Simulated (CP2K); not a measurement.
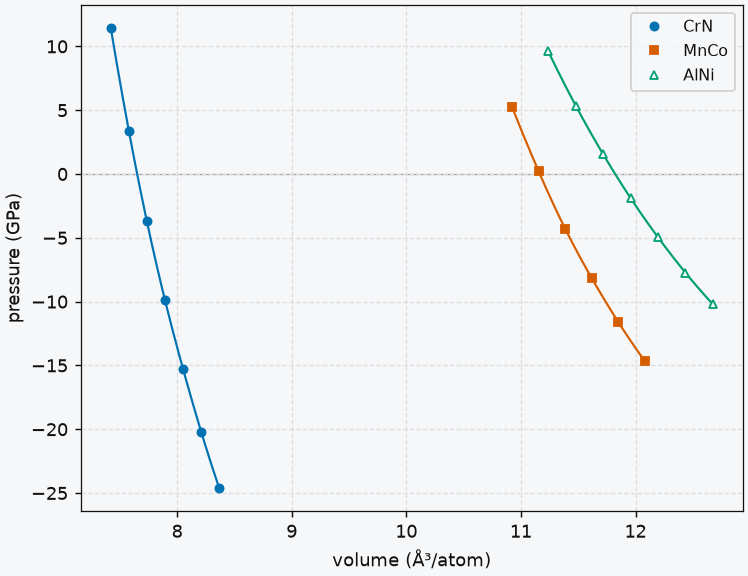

The picture above shows the pressure against volume, with one curve for each compound, for AlNi, CrN and MnCo (all in space group Pm-3m (No. 221)).

Method: DFT in Gaussian orbitals with a plane-wave density, collinear spins; energies at scaled volumes of the given cell, shape and fractions fixed, counted from the fit's minimum, third-order Birch-Murnaghan fit (CP2K 2026.2). Level: PBEsol, collinear spin.

occupations Fermi–Dirac; smearing width 0.05 eV; potentials GTH PBE with UZH TZVP basis (short range sets on d metals).

Settings that differ: CrN: density cutoff 6800 eV, k mesh 11×11×11; MnCo: density cutoff 11600 eV, k mesh 9×9×9; AlNi: density cutoff 8160 eV, k mesh 9×9×9.

> Order the curves by fitted equilibrium volume, smallest first.

CrN 7.652, MnCo 11.163, AlNi 11.822 Å³/atom.

> Order the curves by fitted bulk modulus, smallest first.

AlNi 170.3, MnCo 226.9, CrN 342.6 GPa.

> For CrN: how does the pressure vary with volume?

It falls from 11.46 GPa at volume 7.4206 Å³/atom to −24.63 GPa at 8.3679 Å³/atom, and changes sign near 7.65 Å³/atom.

Timing: 3 timed runs behind this (PBEsol equation of state; inputs of 2 atoms) needed 11 to 38 min of wall time each, on one thread of Arm Neoverse V2. The hosts were shared with other jobs, which can slow a run.
